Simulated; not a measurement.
# FeBr₃: which moments are parallel?

FeBr₃ in the trigonal space group R3̄. Collinear spins, PBEsol+U. Red arrows stand for moments up, blue ones for moments down; the arrows' direction in space is only a way to draw them. Other atoms are drawn small. Thin lines mark a cell that repeats in the calculation.

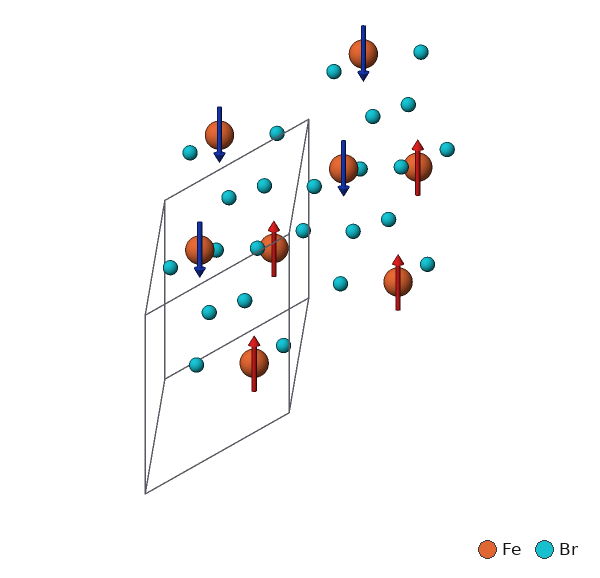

The Fe atoms carry 3.90 μB each, as the program attributes them to the atoms. Counted once each, as many moments point up as down, so the order is antiferromagnetic; the picture shows some atoms more than once. Seen from any one Fe atom, all three Fe at 3.74 Å are antiparallel; the one Fe at 6.30 Å is antiparallel; all six Fe at 6.48 Å are parallel. Whether this order is the lowest in energy takes runs of other orders to tell.

Measured cost: 11 s on 4 threads of Arm Neoverse V2, shared host (SCF, PBEsol+U, spin-polarised, FeBr3, 8 atoms, k-mesh 4×4×4, cutoff 420 eV).
